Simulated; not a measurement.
# Infrared spectrum of TlCl from first principles

TlCl (space group Pm3̄m, No. 221), with a = 3.897 Å. Zone-centre modes computed with PBE by linear response (a plane-wave cutoff of 820 eV and 6 × 6 × 6 k-points), at the computed lattice constants. Each line is drawn with a width of 4 cm⁻¹, chosen for the plot; the lines are those of transverse modes, and the longitudinal ones of polar modes lie higher.

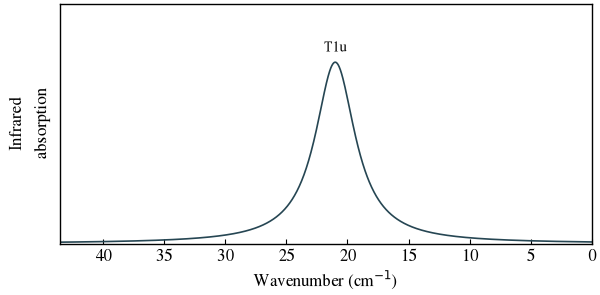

With two atoms in the primitive cell there are 3 optical modes. The two transverse ones lie at 21.0 cm⁻¹; the longitudinal one is lifted by its electric field. So soft a polar mode, at 21 cm⁻¹, depends strongly on volume and functional: the crystal is close to becoming ferroelectric. The vibrations raise the dielectric constant from 5.03 (electrons alone) to 248.5. By the Lyddane–Sachs–Teller relation the longitudinal partner of the single infrared mode then lies at 148 cm⁻¹.

The lowest polar modes of TlCl at the zone centre depend strongly on volume, functional and k-points, so their values here are no measure of the real ones.

Run time: 25 s on 4 threads of Arm Neoverse N1, shared host (DFPT phonons, PBE, TlCl, 2 atoms, k-mesh 6×6×6, cutoff 820 eV).
